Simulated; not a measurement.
# YThN₂: single-point calculation

The run: single-point calculation of YThN₂ (P4/mmm, 4 atoms in the cell). Method and program: DFT, PBEsol, plane waves, PAW, Ueff = 4 eV on Y d, no spin polarisation.

The structure derives from a Materials Project entry. Figures and captions count atoms from 1; the log counts them from 0 in places.

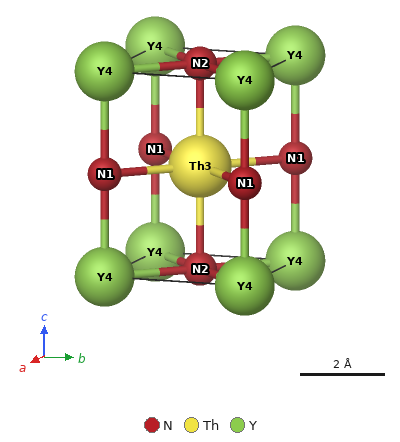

The structure (ball-and-stick view of the cell of the calculation, seen slightly off an axis; atoms are numbered from 1 in the order of the input). Near neighbours in the crystal (not all of them lie inside the picture): N has 4 Th at 2.51 Å and 2 Y at 2.49 Å; N has 2 Th at 2.49 Å and 4 Y at 2.51 Å; Th has 6 N at 2.49 to 2.51 Å; Y has 6 N at 2.49 to 2.51 Å.

Input:
```yaml
crystal:
  lattice:
    - [3.555107349, 0.0, 0.0]
    - [0.0, 3.555107349, 0.0]
    - [0.0, 0.0, 4.9773615669]
  atoms:
    - { symbol: "N", position: [0.0, 0.0, 0.5] }
    - { symbol: "N", position: [0.5, 0.5, 0.0] }
    - { symbol: Th, position: [0.5, 0.5, 0.5] }
    - { symbol: "Y", position: [0.0, 0.0, 0.0] }
basis:
  ecutwfc: "550 eV"
  ecutrho_ratio: 4
kpoints:
  mp_grid: { grid: [5, 5, 3] }
hamiltonian:
  xc: pbesol
  hubbard: { sites: [{ species: "Y", l: d, u_eff: 4.0 }], double_counting: fll }
scf:
  occupations: { method: gaussian, width: 0.05 }
output:
  forces: true
  stress: true
  write_density: true
  write_potential: true
  elf: true
  volumetric_format: npy
```

Hardware: 4 threads of an Arm (aarch64) CPU, shared host.

Run as:
```bash
dft run input.yaml --threads 4 --pin off --max-ram 4096MiB --backend cpu --events-out ev --progress --plain --runs-dir out
```

Output:
```
N: projections on atomic orbitals take those of the free atom [He] 2s2 2p3, of charge +0.00 (hamiltonian.pseudopotentials.projection_atoms); the dataset's partial waves leave at most 9.3e-9 of an orbital's norm unspanned inside its sphere
Th: projections on atomic orbitals take those of the free atom [Xe 4f14 5d10] 5f0 6s2 6p6 6d2 7s2, of charge +0.00 (hamiltonian.pseudopotentials.projection_atoms); the dataset's partial waves leave at most 9.8e-5 of an orbital's norm unspanned inside its sphere
Y: projections on atomic orbitals take those of the free atom [Ar 3d10] 4s2 4p6 4d1 5s2, of charge +0.00 (hamiltonian.pseudopotentials.projection_atoms); the dataset's partial waves leave at most 3.7e-6 of an orbital's norm unspanned inside its sphere
Engine: dft, aarch64-unknown-linux-gnu
Pseudopotentials: kind: paw
Pseudopotential: N, paw, valence charge 5, recommended cutoff 420 eV (normal), N.paw
Pseudopotential: Th, paw, valence charge 12, recommended cutoff 420 eV (normal), Th.paw
Pseudopotential: Y, paw, valence charge 11, recommended cutoff 420 eV (normal), Y.paw
Functional definition: PBEsol
  exchange = pbesol_x
  correlation = pbesol_c
Crystal: 4 atoms, lattice volume = 62.908 Å³
Basis set: ecut = 550 eV, 1859 PW (Γ), exchange–correlation on 60×60×80 points (8 copies of the dense FFT grid, shifted against one another)
Bands: 21, of which v1, the nominal top of the filled ones, is band 17 counted from 1 (16 counted from 0)
Symmetry: 16 space group operations
Space group: P4/mmm (ITA 123), of the structure as read, at distance tolerance 4.0e-5 Å
k-points: 12 of 75
Non-local potential: N, projectors of the file, l = 0: 2, l = 1: 2, l = 2: 1
Non-local potential: Th, projectors of the file, l = 0: 3, l = 1: 2, l = 2: 2, l = 3: 3
Non-local potential: Y, projectors of the file, l = 0: 3, l = 1: 2, l = 2: 2, l = 3: 1
PAW form: soft (Blöchl's): semilocal exchange-correlation on the pseudo side does not see the compensation charge
PAW frozen core: N, regenerated for the run's functional, and the local potential with it (the file was generated under x = pbe(κ = 0.804, μ = 0.2195149727645171), c = pbe(β = 0.06672455060314922))
PAW frozen core: Th, regenerated for the run's functional, and the local potential with it (the file was generated under x = pbe(κ = 0.804, μ = 0.2195149727645171), c = pbe(β = 0.06672455060314922))
PAW frozen core: Y, regenerated for the run's functional, and the local potential with it (the file was generated under x = pbe(κ = 0.804, μ = 0.2195149727645171), c = pbe(β = 0.06672455060314922))
PAW one-centre angular grid: N, 110 points (default); XC on 64 Gauss nodes
PAW one-centre angular grid: Th, 590 points (default); XC on 64 Gauss nodes
PAW one-centre angular grid: Y, 590 points (default); XC on 64 Gauss nodes
Initial density: superposition of atomic densities (chi_scale 0.1, normalization cell, long waves of neutral atoms under a Hubbard term (reshape's long-wave potential 0.00 eV rms, cloud 2.77 Å wide))
Initial wavefunctions: pseudopotential atomic-orbital guess
Functional: x = pbesol(κ = 0.804, μ = 0.12345679012345678), c = pbesol(β = 0.046)
SCF iter   1: F=—  HF=-17612.590994 eV  |F-HF|=—  |Δ(HF+E_count)|=         —  Δρ=4.50e-2  dr2=2.09e0  ethr=3.10e-3  ⟨swp⟩=4.7  Hψ=1048  notcnv=0
preconditioner: auto → none  [insulator: Δε(μ)=0.122 eV  Ē_g=13.793 eV  σ=0.050 eV  W_gap=0.62  n_scr=14 (ndim 8)  ℏωp=25.2 eV  f_vac=0.000  D(μ)=1.16/eV (n_scr^D=6)  ε∞_Penn≈4.3]
SCF iter   2: F=—  HF=-17612.332329 eV  |F-HF|=—  |Δ(HF+E_count)|=   2.59e-1  Δρ=4.55e-2  dr2=1.05e0  ethr=3.10e-3  ⟨swp⟩=3.8  Hψ=570  notcnv=0  defer=4
SCF iter   3: F=—  HF=-17612.164881 eV  |F-HF|=—  |Δ(HF+E_count)|=   1.67e-1  Δρ=1.42e-2  dr2=1.35e-1  ethr=3.10e-3  ⟨swp⟩=2.2  Hψ=429  notcnv=0  defer=4
SCF iter   4: F=—  HF=-17612.169956 eV  |F-HF|=—  |Δ(HF+E_count)|=   5.07e-3  Δρ=6.72e-3  dr2=2.63e-2  ethr=4.10e-4  ⟨swp⟩=2.9  Hψ=480  notcnv=0  defer=4
SCF iter   5: F=—  HF=-17612.168996 eV  |F-HF|=—  |Δ(HF+E_count)|=   9.60e-4  Δρ=1.27e-3  dr2=9.05e-4  ethr=7.98e-5  ⟨swp⟩=2.5  Hψ=407  notcnv=0  defer=4
SCF iter   6: F=—  HF=-17612.169200 eV  |F-HF|=—  |Δ(HF+E_count)|=   2.04e-4  Δρ=8.89e-4  dr2=6.36e-4  ethr=2.74e-6  ⟨swp⟩=2.0  Hψ=364  notcnv=0  defer=4
SCF iter   7: F=—  HF=-17612.169104 eV  |F-HF|=—  |Δ(HF+E_count)|=   9.56e-5  Δρ=1.27e-4  dr2=1.60e-5  ethr=1.93e-6  ⟨swp⟩=2.1  Hψ=388  notcnv=0  defer=4
SCF iter   8: F=—  HF=-17612.169100 eV  |F-HF|=—  |Δ(HF+E_count)|=   3.83e-6  Δρ=5.00e-5  dr2=8.89e-7  ethr=4.85e-8  ⟨swp⟩=2.0  Hψ=351  notcnv=0  defer=4
SCF iter   9: F=-17612.169101 eV  HF=-17612.169101 eV  |F-HF|=8.96e-9  |Δ(HF+E_count)|=   2.34e-7  Δρ=6.01e-6  dr2=1.60e-8  ethr=3.03e-10  ⟨swp⟩=10.4  Hψ=2037  notcnv=0
SCF 1 converged in 9 iterations: F = -17612.169101 eV  dr2 = 1.60e-8
  greatest PAW one-centre occupation: 0.993 electrons in one spin orbital (limit 2), on the Y atom at site 3 (counted from 0), in its partial waves of l = 0
SCF converged after 9 iterations
Free energy (F): -17612.169101 eV
Harris-Foulkes:  -17612.169101 eV  (|F-HF|=8.96e-9)
Internal energy: -17612.166296 eV  (E = F + TS)
E sigma→0 (E₀):  -17612.167698 eV
Entropy (-TS):   -0.002805 eV (-0.701 meV/atom)
Fermi energy:    15.889356 eV
--- Per-component energies (eV) ---
  E_band       = 14.436095
  E_kinetic    = 795.970997
  E_local      = -1002.022760  (includes V_loc(G=0)·N_el)
  E_nonlocal   = 302.528159
  E_hartree    = 294.534674
  E_xc         = -681.513704
  E_vxc        = -534.170001  (∫ρ·V_xc dr)
  E_hubbard    = 2.770341  (on-site DFT+U / exact-exchange correction)
  E_vhub       = 2.194779  (the Hubbard potential's part of the band-sum identity)
  E_paw        = -14891.234368  (= ΣΔE_a)
  E_vpaw       = -139.134677  (= ΣTr[D̂ρ^β])
  E_aug_tail   = 0.000021  (compensation charges beyond the density's cutoff)
  E_ewald      = -2433.541955
  E_core_change = 0.342299  (= ΣΔE_core)
  E_smearing   = -0.002805  (= −TS)
  E_closure    = 0.000000  (closes the sum)
  Σ components = -17612.169101   (vs F -17612.169101, Δ=0.00e0)
--- Forces (eV/Å), atoms counted from 1 ---
  atom   1  N      0.00000000     0.00000000     0.00000000
  atom   2  N      0.00000000    -0.00000000    -0.00000000
  atom   3  Th     0.00000000    -0.00000000    -0.00000000
  atom   4  Y     -0.00000000     0.00000000     0.00000000
  max |Σ_I F_I| component: 4.47e-29 eV/Å
--- Stress (GPa, compression-positive) ---
        3.098937       0.000000      -0.000000
        0.000000       3.098937      -0.000000
       -0.000000      -0.000000       1.967527
  P = ⅓ Tr σ = 2.7218 GPa (27.218 kbar)
--- Band table (eV; the first three rows and the last of 12) ---
  k-point 0: bands = ["-27.5719", "-23.1077", "-7.7455", "-7.4933", "-7.4933", "-1.5855", "-0.7823", "-0.7823", "1.2369", "1.5215", "12.7735", "13.1784", "13.1784", "13.5366", "13.5366", "13.8042", "14.0721", "17.2258", "17.2409", "17.2409", "17.5373"]
  k-point 1: bands = ["-27.5615", "-23.1153", "-7.7483", "-7.4885", "-7.4885", "-2.2705", "-0.7834", "-0.7834", "1.6264", "2.7814", "11.5077", "12.0196", "13.1036", "13.1036", "13.2944", "13.2944", "14.1889", "15.9527", "18.1009", "18.1049", "18.1049"]
  k-point 2: bands = ["-27.5622", "-23.0766", "-7.7150", "-7.6508", "-7.4718", "-1.9371", "-1.5347", "-0.6805", "1.6612", "2.5504", "11.9999", "12.3821", "12.4819", "12.4876", "12.9814", "14.0091", "15.0833", "16.4920", "17.3931", "18.2629", "18.5683"]
  k-point 11: bands = ["-27.5219", "-22.9287", "-7.8057", "-7.7829", "-7.6809", "-2.1692", "-1.9794", "-1.8172", "1.9809", "3.1156", "11.1116", "12.0029", "12.1585", "12.1757", "13.3025", "14.0794", "15.9076", "16.1737", "18.3791", "18.6222", "18.6271"]
Occupation matrices written to [file]
```

File rho_z.tsv:
```
# z_ang	rho[e/angstrom^3]
# format = dft-planar-average/11
# lattice	3.555107349	0.000000000	0.000000000
# lattice	0.000000000	3.555107349	0.000000000
# lattice	0.000000000	0.000000000	4.977361567
# sites	4
# site	7	0.000000000	0.000000000	2.488680783
# site	7	1.777553675	1.777553675	0.000000000
# site	90	1.777553675	1.777553675	2.488680783
# site	39	0.000000000	0.000000000	0.000000000
0.000000	9.956614e-1
0.124434	9.731363e-1
0.248868	8.987297e-1
0.373302	7.701696e-1
0.497736	6.100866e-1
0.622170	4.536967e-1
0.746604	3.262939e-1
0.871038	2.372663e-1
0.995472	1.848865e-1
1.119906	1.624351e-1
1.244340	1.645172e-1
1.368774	1.900316e-1
1.493208	2.409386e-1
1.617643	3.186557e-1
1.742077	4.194320e-1
1.866511	5.325324e-1
1.990945	6.447513e-1
2.115379	7.437522e-1
2.239813	8.187861e-1
2.364247	8.640948e-1
2.488681	8.790365e-1
2.613115	8.640948e-1
2.737549	8.187861e-1
2.861983	7.437522e-1
2.986417	6.447513e-1
3.110851	5.325324e-1
3.235285	4.194320e-1
3.359719	3.186557e-1
3.484153	2.409386e-1
3.608587	1.900316e-1
3.733021	1.645172e-1
3.857455	1.624351e-1
3.981889	1.848865e-1
4.106323	2.372663e-1
4.230757	3.262939e-1
4.355191	4.536967e-1
4.479625	6.100866e-1
4.604059	7.701696e-1
4.728493	8.987297e-1
4.852928	9.731363e-1
```

File v_z.tsv:
```
# z_ang	v_es[eV]	v_tot[eV]
# format = dft-planar-average/11
# xc	pbesol
# density_cutoff_ev	2200
# datasets	N=:simpson_from_first_knot:soft:shift=-194789	Th=:simpson_from_first_knot:soft:shift=-831490	Y=:simpson_from_first_knot:soft:shift=-662426
# lattice	3.555107349	0.000000000	0.000000000
# lattice	0.000000000	3.555107349	0.000000000
# lattice	0.000000000	0.000000000	4.977361567
# sites	4
# site	7	0.000000000	0.000000000	2.488680783
# site	7	1.777553675	1.777553675	0.000000000
# site	90	1.777553675	1.777553675	2.488680783
# site	39	0.000000000	0.000000000	0.000000000
0.000000	-2.000067e0	-1.612927e1
0.124434	-1.448298e0	-1.545387e1
0.248868	1.301414e-1	-1.348762e1
0.373302	2.502741e0	-1.049366e1
0.497736	5.306146e0	-6.862319e0
0.622170	8.109780e0	-3.126438e0
0.746604	1.046985e1	1.728346e-1
0.871038	1.215047e1	2.645819e0
0.995472	1.317908e1	4.201609e0
1.119906	1.359451e1	4.713772e0
1.244340	1.350890e1	4.558050e0
1.368774	1.296154e1	3.835462e0
1.493208	1.186994e1	2.158978e0
1.617643	1.011957e1	-4.195184e-1
1.742077	7.636963e0	-3.866827e0
1.866511	4.411095e0	-8.136898e0
1.990945	7.482713e-1	-1.286191e1
2.115379	-2.810726e0	-1.739837e1
2.239813	-5.756810e0	-2.114056e1
2.364247	-7.682769e0	-2.358550e1
2.488681	-8.349889e0	-2.443441e1
2.613115	-7.682769e0	-2.358550e1
2.737549	-5.756810e0	-2.114056e1
2.861983	-2.810726e0	-1.739837e1
2.986417	7.482713e-1	-1.286191e1
3.110851	4.411095e0	-8.136898e0
3.235285	7.636963e0	-3.866827e0
3.359719	1.011957e1	-4.195184e-1
3.484153	1.186994e1	2.158978e0
3.608587	1.296154e1	3.835462e0
3.733021	1.350890e1	4.558050e0
3.857455	1.359451e1	4.713772e0
3.981889	1.317908e1	4.201609e0
4.106323	1.215047e1	2.645819e0
4.230757	1.046985e1	1.728346e-1
4.355191	8.109780e0	-3.126438e0
4.479625	5.306146e0	-6.862319e0
4.604059	2.502741e0	-1.049366e1
4.728493	1.301414e-1	-1.348762e1
4.852928	-1.448298e0	-1.545387e1
```

Results in brief:

- outcome: converged
- space group (tolerance 0.01 Å): P4/mmm (123)
- electrons treated: 33
- free energy: −17612.1691 eV
- Fermi energy: 15.889 eV
- pressure: 2.72 GPa
- largest force (length of the vector): under 0.001 eV/Å
- wall time: 1.9 s (CPU time 6.4 s)
- peak memory: 0.44 GiB

Remarks:

Settings chosen away from the usual ones: hamiltonian.hubbard = {"sites": [{"species": "Y", "l": "d", "u_eff": 4.0}], "double_counting": "fll"}, basis.ecutwfc = "550 eV", kpoints.mp_grid.grid = [5, 5, 3]. These settings are looser than, or depart from, a standard set-up, so the numbers are not reference values for this system. Spin–orbit coupling is left out, which matters for Th. The cell holds an odd number of electrons but the run has no spin polarisation, so it comes out as a metal.
